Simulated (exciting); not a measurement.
# The S K edge of MgS, electron and core hole interacting

Niningerite (MgS), cubic, space group Fm3̄m (No. 225); a = 5.203 Å. The absorbing S atom has six Mg at 2.60 Å as nearest neighbours. The S K edge comes from the Bethe–Salpeter equation on LDA bands in exciting, an all-electron program, with 15 empty bands on 5 × 5 × 5 k-points and a Lorentzian half width of 0.45 eV. The curves differ in how much of the interaction between the excited electron and the core hole they keep.

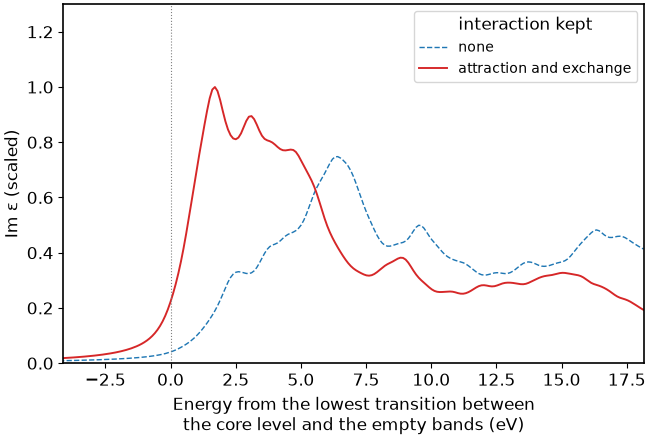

In the range drawn the curve without any interaction is highest at 6.4 eV, the one with the full interaction at 1.7 eV. Of the absorption drawn, the part below 3 eV rises from 8 to 29 %: the attraction between the electron and the hole moves weight down. The first bright line lies within 0.1 eV of the plot's zero. On 125 k-points such energies aren't converged. With 125 k-points the small features at higher energy aren't all real.

Unless a measurement is named, the values are calculated.

Wall times in the study that this comes from, which may hold more runs than are used here (exciting, LDA, LAPW, MgS, 2 atoms, k-mesh 5×5×5), on shared hosts:

| run | empty bands | hardware | runs | wall time |
| --- | --- | --- | --- | --- |
| SCF | – | 2 MPI ranks of Arm Neoverse V2 | 2 | 9 s each |
| core-level BSE | 15 | 2 MPI ranks of Arm Neoverse V2 | 1 | 14 min |
| independent-particle core spectrum, from stored matrix elements | 15 | 2 threads of Arm Neoverse V2 | 1 | 1.5 s |

Each time is that of one step. Some steps read the files of earlier runs, which need not all be listed here.
